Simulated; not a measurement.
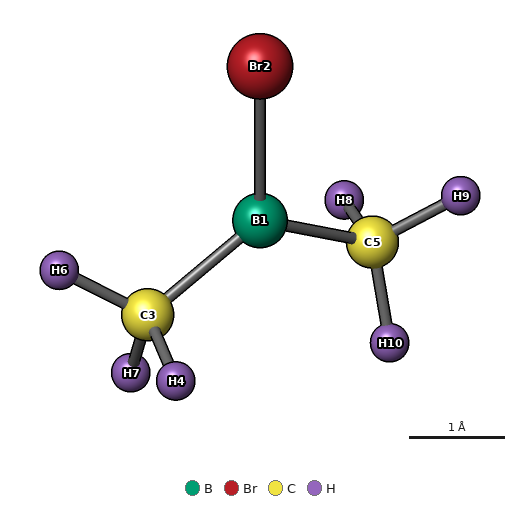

Figure 1. The structure as given in the input (ball-and-stick view, seen at a tilt; atoms are numbered from 1 in the order of the input). Bond lengths as drawn: B–Br 1.94 Å, B–C 1.56 Å and C–H 1.09 to 1.10 Å.

Single-point calculation of C2H6BBr

The run: single-point calculation of C2H6BBr. Method and program: RKS PBE0-D4/def2-TZVPP.

The geometry is the reactant side of a reaction. The reaction was set up to form Br2–H4 and to break B1–Br2 and C3–H4 (atoms counted from 1 in the order of the input); sticks are drawn by distance alone. The geometry comes from this level: PBE0-D4/def2-TZVP.

### The input
```yaml
crystal:
  periodic: [false, false, false]
  atoms:
    - {symbol: B, position_ang: [-0.051974, -0.289720, -0.408491]}
    - {symbol: Br, position_ang: [-0.250731, -1.403826, -1.980601]}
    - {symbol: C, position_ang: [-0.250155, 1.243767, -0.574761]}
    - {symbol: H, position_ang: [0.735734, 1.666900, -0.815856]}
    - {symbol: C, position_ang: [0.295881, -0.986937, 0.937506]}
    - {symbol: H, position_ang: [-0.917783, 1.525005, -1.389573]}
    - {symbol: H, position_ang: [-0.570604, 1.724913, 0.353086]}
    - {symbol: H, position_ang: [-0.659007, -1.234528, 1.423137]}
    - {symbol: H, position_ang: [0.843554, -1.923559, 0.830182]}
    - {symbol: H, position_ang: [0.825084, -0.322116, 1.625369]}
basis:
  gaussian: {orbitals: def2-TZVPP}
hamiltonian: {xc: pbe0, dispersion: d4}
output: {orbitals: {seedname: orbitals}}
```

Run on 4 threads of Arm Neoverse V2, 23 GiB of memory available, shared host.

Run as:
```bash
dft run in.yaml --threads 4 --pin off --events-out ev --progress --plain --max-ram 9574MiB
```

### The program's output
```
Functional definition: PBE0
  name "PBE0"
  cite "Adamo & Barone, J. Chem. Phys. 110, 6158 (1999) doi:10.1063/1.478522"
  cite "Perdew, Burke & Ernzerhof, Phys. Rev. Lett. 77, 3865 (1996) doi:10.1103/PhysRevLett.77.3865"
  parent pbe
  parameter a = 0.25
  parameter kappa = 0.804
  parameter beta = 0.06672455060314922
  exchange = (1 - a)*pbe_x(kappa = kappa, mu = beta*pi^2/3) + a*exact_x
  correlation = pbe_c(beta = beta)
1296 factors; their error is unknown
mean field evaluation 1: about -72875.0664 eV, gradient 6.6e1 eV
mean field evaluation 2: about -72871.0014 eV, gradient 7.3e1 eV
mean field evaluation 4: about -72884.8750 eV, gradient 4.3e0 eV
mean field evaluation 8: about -72884.9175 eV, gradient 9.8e-2 eV
mean field evaluation 16: about -72885.3403 eV, gradient 2.7e-5 eV
mean field -72885.34027943 eV, -2678.4868518111 hartree, gradient 2.7e-5 eV, S^2 0.000000; 0 other end points of the search recorded, 0 dependent functions left out
reference -72885.34030902 eV, -2678.4868528983 hartree; 29, 29 occupied and 196, 196 virtual orbitals, 1296 factors
Total energy: -72885.49760911 eV, -2678.4926335703 hartree
```

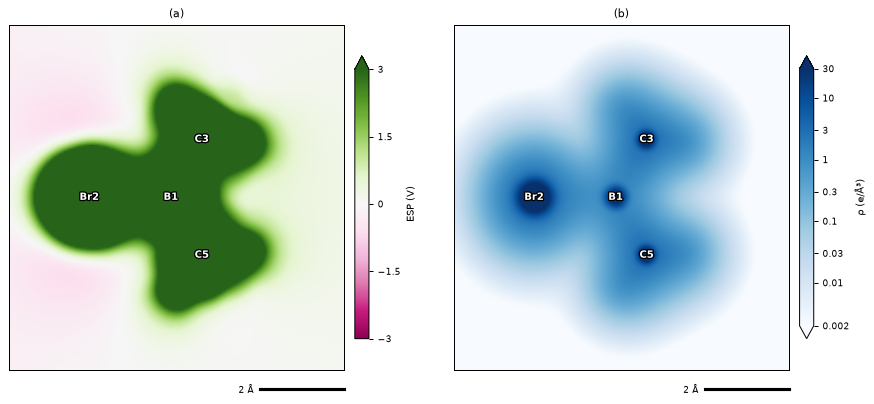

Figure 2. (a) molecular electrostatic potential; (b) electron density on the plane of atoms Br2, B1 and C5. The section cuts through B, Br and C sites. C–B (1.56 Å): ρ is about 1.5 e/Å³ halfway. B–Br (1.94 Å): ρ is about 1.1 e/Å³ halfway, with its minimum of 0.85 e/Å³ about 0.6 Å from B.

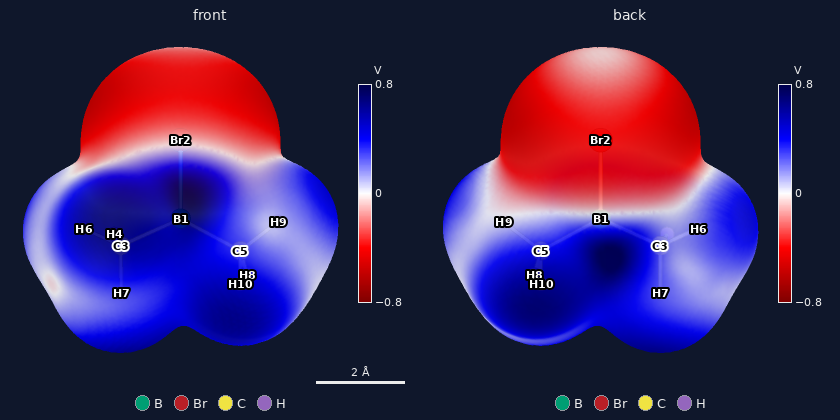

Figure 3. The molecular electrostatic potential painted on the density surface at 0.001 e/bohr³, seen at a tilt and from behind; the colour scale runs from red (negative) to blue (positive).

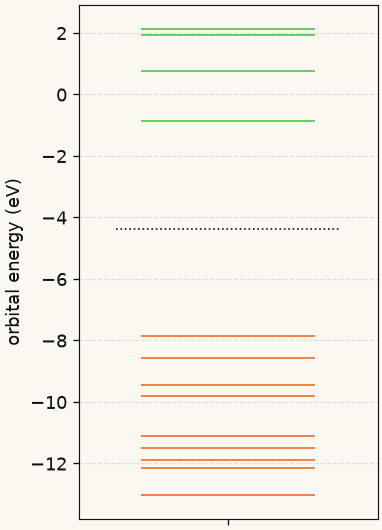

Figure 4. Orbital energies near the frontier; the dotted line parts filled from empty levels, and levels within 0.02 eV of each other stand side by side. Highest filled −7.86 eV, lowest empty −0.88 eV, 6.98 eV apart.

### Key numbers

- outcome: converged
- total energy: −72885.4976 eV
- mean-field energy: −72885.3403 eV
- dispersion energy: −0.1573 eV
- SCF solution under orbital rotations: stable
- HOMO: −7.86 eV
- LUMO: −0.88 eV
- wall time: 2.6 s (CPU time 9.6 s)
- peak memory: 0.53 GiB
